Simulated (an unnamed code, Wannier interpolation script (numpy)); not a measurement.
# SiOs: Hall response under strain, part 2 of 2

How sensitive is the Hall response of SiOs to the lattice?

unnamed code; LDA, plane waves, spinors with spin–orbit coupling; Wannier interpolation.

So far. Step 7 (Interpolation on dense meshes): On the meshes from coarse to fine the spin Hall component z:xy at 100 K reads -221, -204 and -195 (hbar/e) S/cm. The last step changes it by about 5 %. Step 8 (Self-consistent run, the unnamed code): The run, held to time reversal, converged; its Fermi energy lies at 19.10 eV on this program's zero.

## 9. Wannier functions

Level of this step: LDA plane-wave DFT on spinors with spin-orbit coupling, PAW potentials; Wannier functions (unnamed code).

The Wannier step is made anew for this run.

Trial orbitals: Si 3s, Si 3p, Os 6s, Os 6p and Os 5d (26 spinor functions). The windows are counted from the Fermi energy of the run before: outer to 44.0 eV above it, frozen to 3.0 eV.

The input, input.yaml:

```yaml
crystal:
  lattice:
    - [2.99540733, 0.0, 0.0]
    - [0.0, 2.99540733, 0.0]
    - [0.0, 0.0, 2.99540733]
  atoms:
    - { symbol: Si, position: [0.5, 0.5, 0.5] }
    - { symbol: Os, position: [0.0, 0.0, 0.0] }
kpoints:
  mp_grid: { grid: [7, 7, 7] }
scf:
  occupations: { method: fermi_dirac, width: 0.05 }
  n_extra_bands: 16
  max_iter: 120
hamiltonian:
  xc: lda
magnetization:
  noncollinear: true
  spin_orbit: true
checkpoint:
  read: ck
output:
  wannier:
    kmesh: [5, 5, 5]
    projections:
      - { species: Si, l: s, shell: 3 }
      - { species: Si, l: p, shell: 3 }
      - { species: Os, l: s, shell: 6 }
      - { species: Os, l: p, shell: 6 }
      - { species: Os, l: d, shell: 5 }
    seedname: w
    disentanglement:
      window: [5.43, 63.12]
      frozen_window: [5.43, 22.1]
      conv_tol: 1.0e-07
      mix: 0.5
    minimise: true
    conv_tol: 1.0e-05
    max_iter: 1500
    write_tb: true
```

The run is started by

```bash
$ dft run input.yaml --threads 2 --pin off --max-ram 5120MiB --backend cpu --events-out ev --progress --plain --runs-dir out
```

Numbers of over 12 decimals in the logs are rounded to 6 here.

Output:

```text
[...]
Crystal: 2 atoms, lattice volume = 26.876 Å³
Basis set: ecut = 420 eV, 515 PW (Γ)
Bands: 36, of which v1, the nominal top of the filled ones, is band 20 counted from 1 (19 counted from 0)
Symmetry: 48 space group operations + 48 with time reversal
[...]
k-points: 20 of 343
Projection manifold: j_resolved (fully-relativistic pseudo-atomic orbitals)
[...]
k-point 2: bands = [... 16 lower, 16.7206, 16.7206, 18.8626, 18.8626, 19.4886, 19.4886, 24.0599, 24.0599, ... 12 higher]
  k-point 19: bands = [... 16 lower, 18.6024, 18.6024, 19.4805, 19.4805, 19.8680, 19.8680, 22.1552, 22.1552, ... 12 higher]
Wannier search: line search 1 of at most 1500: gauge-dependent spread (as the search counts it) 14.5248342 Å², largest recent change 5.7e0 Å² and fall left 8.4e-2 Å² against conv_tol 1.0e-5 Å², 0 stops escaped
[key lines of the parts left out:]
SCF converged after 3 iterations
Magnetization: |M| = 0.0000 μB,  M = (+0.0000, +0.0000, +0.0000) μB
Free energy (F): -11755.875577 eV
Fermi energy:    19.100168 eV
```

Elapsed: 39 s, on 2 threads of Arm Neoverse N1, shared host; peak memory 0.65 GiB.

This step gave:

- gauge-invariant spread: 21.13 Å²
- total spread: 27.12 Å²
- line searches of the spread: 84
- subspace iterations: 125
- mean miss of frozen states between mesh points: 0.01620 eV

## 10. Interpolation on dense meshes

The script again builds its own model from the overlaps and sums it.

The input, berry.in:

```
seed = w
model = projections
fermi_energy = 19.10018
temperature = 100
threads = 2
electrons = 12
meshes = 25 25 25  55 55 55  85 85 85
reduce_mesh = true
outer_window = 5.43 62.24
frozen_window = 5.43 22.10
subspace_iterations = 15
spread_steps = 150
start = atomic
broadening = 0.05
bands_file = bands.tsv
path = 0 0 0  0 0.5 0  0.5 0.5 0  0 0 0  0.5 0.5 0.5  0 0.5 0
check_window = 1.5
```

The run is started by

```bash
$ python berry.py berry.in
```

Output:

```text
Wannier interpolation of Berry-phase quantities

 bands 76, functions 26, k-points 125 (5 5 5), neighbours 6
 states in the outer window: 60 to 66; frozen: 12 to 18
 subspace: Omega_I = 20.8602 A^2 after 15 iterations; least singular value of the projections 1.16e-01; spread descent 150 steps; share on the trial orbitals 0.9840
 total spread 27.2359 A^2
   n      centre (A)                     spread (A^2)
   1    1.7752    1.8171    1.7287     0.9198
   2    1.8409    1.7104    1.7603     0.9204
   3    1.5573    1.5449    1.0185     0.9196
   4    1.5548    1.6107    1.0298     0.9193
   5    1.0329    1.5740    1.6075     0.9190
   6    1.0635    1.6447    1.6443     0.9202
[...]
sums are averaged over 96 operations of the point group (48 with time reversal)
 Fermi level of the model for 12 electrons at 100 K: 19.1399 eV (+40 meV from the typed one)

 bands on the path within 1.5 eV of the Fermi level: miss against the run's own, r.m.s. 46.2 meV, largest 259 meV (544 levels)
 model ready after 30 s

 anomalous Hall conductivity at the Fermi level (S/cm)
   mesh            T = 0: yz          zx          xy    |  T: yz          zx          xy       seconds   points summed
   25   25   25          0.0         0.0         0.0  |         0.0         0.0         0.0      18.9     15625
   55   55   55          0.0         0.0         0.0  |         0.0         0.0         0.0       8.9      7000
   85   85   85          0.0         0.0         0.0  |         0.0         0.0         0.0      25.4     20625
 mesh 25 25 25: spin Hall z:xy x:yz y:zx    -260.5    -260.5    -260.5; orbital    2197.2    2197.2    2197.2; Nernst   0.000   0.000   0.000
 mesh 55 55 55: spin Hall z:xy x:yz y:zx    -237.2    -237.2    -237.2; orbital    2190.7    2190.7    2190.7; Nernst   0.000   0.000   0.000
 mesh 85 85 85: spin Hall z:xy x:yz y:zx    -240.8    -240.8    -240.8; orbital    2177.1    2177.1    2177.1; Nernst   0.000   0.000   0.000
 largest part removed by the averaging on the shifted mesh 25 25 25 (noise of model and mesh): ahc 7, shc 35, ohc 66

 at the Fermi level, T = 100 K: states below 12.001, density of states 0.324 /eV a cell
[...]
plasma energies xx yy zz (eV):    5.029    5.029    5.029
[...]
spin Hall conductivity ((hbar/e) S/cm); rows current, columns field
   x         0.0        0.0        0.0
             0.0        0.0     -240.8
             0.0      240.8        0.0
   y         0.0        0.0      240.8
             0.0        0.0        0.0
          -240.8        0.0        0.0
   z         0.0     -240.8        0.0
           240.8        0.0        0.0
             0.0        0.0        0.0
 orbital (atom-centred) Hall conductivity ((hbar/e) S/cm); rows current, columns field
   x         0.0        0.0        0.0
             0.0        0.0     2177.1
             0.0    -2177.1        0.0
   y         0.0        0.0    -2177.1
             0.0        0.0        0.0
          2177.1        0.0        0.0
   z         0.0     2177.1        0.0
         -2177.1        0.0        0.0
             0.0        0.0        0.0
[...]
done after 84 s
```

Wall time 84 s (2 threads); peak memory 0.38 GiB; 2.4 min of CPU time.

Counting electrons on the dense mesh moves the Fermi energy by +40 meV from the typed one; the mesh and smearing of the self-consistent run and the miss of the model all enter. All sums of the script use the moved value.

The model follows the run's bands within 1.5 eV of the Fermi energy to 46 meV r.m.s. and 259 meV at worst, inside the 50 and 400 meV that were set as limits.

On the meshes from coarse to fine the spin Hall component z:xy at 100 K reads -260, -237 and -241 (hbar/e) S/cm. The last step changes it by about 1 %, so at the Fermi energy the sum has settled for this model.

## 11. The runs together

```tsv
run	spin Hall conductivity ((hbar/e) S/cm)	miss along the path near the Fermi energy, r.m.s. (eV)	core-minutes
unstrained	-301	0.0490	3.6
axial strain +0.080	-195	0.0213	4.5
volume strain +0.060	-241	0.0462	4.4
```

The runs together, line z:xy. Table of spin Hall conductivity, z:xy by shift of the Fermi energy, zero at the neutral filling; values in (hbar/e) S/cm:

```tsv
shift of the Fermi energy (eV)	unstrained	axial strain +0.080	volume strain +0.060
-1.4	264	48.5	243
-1.2	108	119	99.7
-1.0	40	27.9	57.8
-0.8	73.6	-69.7	96.7
-0.6	-13.3	-174	95.5
-0.4	-126	-299	-33.5
-0.2	-360	-357	-309
0.0	-301	-195	-241
0.2	-69.8	332	-17.7
0.4	-63.4	76.8	-19.5
0.6	-75.8	101	-29.1
0.8	-86.9	149	-38.2
1.0	-91.5	96.4	-21.2
1.2	-70.7	39.6	53.7
1.4	8.40	3.90	246
```

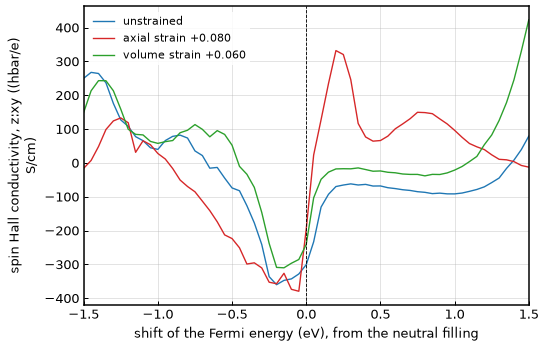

Spin Hall conductivity, z:xy against shift of the Fermi energy.

The three components z:xy, x:yz and y:zx, in (ħ/e) S/cm:

```tsv
run	z:xy	x:yz	y:zx
unstrained	-301	-301	-301
axial strain +0.080	-195	66	145
volume strain +0.060	-241	-241	-241
```

## 12. What came out

```yaml
spin_hall_conductivity_z_xy_unstrained: -301 (hbar/e) S/cm
spin_hall_conductivity_z_xy_axial_strain_plus_0p080: -195 (hbar/e) S/cm
spin_hall_conductivity_z_xy_volume_strain_plus_0p060: -241 (hbar/e) S/cm
```

The component that moves most, y:zx, spans -301 to 145 (ħ/e) S/cm over the 3 runs whose values stand, and z:xy spans -301 to -195. Atoms moved with the cell and were not relaxed. The key l_leaves_out is set in some of the runs alone, so the orbital Hall values in their logs rest on different operators. Some of the Wannier steps also ran the program's own minimisation, which adds to their cost and isn't used in the sums. Axial strain changes the main axis by the stated share at fixed volume. Only the intrinsic part is computed; wherever there are carriers, scattering adds side-jump and skew parts of either sign. The cell comes from a database of computed structures and need not be a phase that has been made.

[Logs and program files are shortened in this print: banners, set-up blocks, solver, clock and traceback lines can be left out without a mark of their own.]

[Logs are printed without paths, hosts, clocks, repeated set-up lines and the standing remarks that a program may print on its own settings, such as how far it seeks lower states.]

[Hosts, paths, dates, database ids (printed as entryN), source tags and the programs' standing remarks are cut or masked in the printed files.]

[Where a cell is said to come from a database of computed structures, the database is the Materials Project.]

[Lattice constants of own cells that a recipe calls measured were typed without a cited source.]
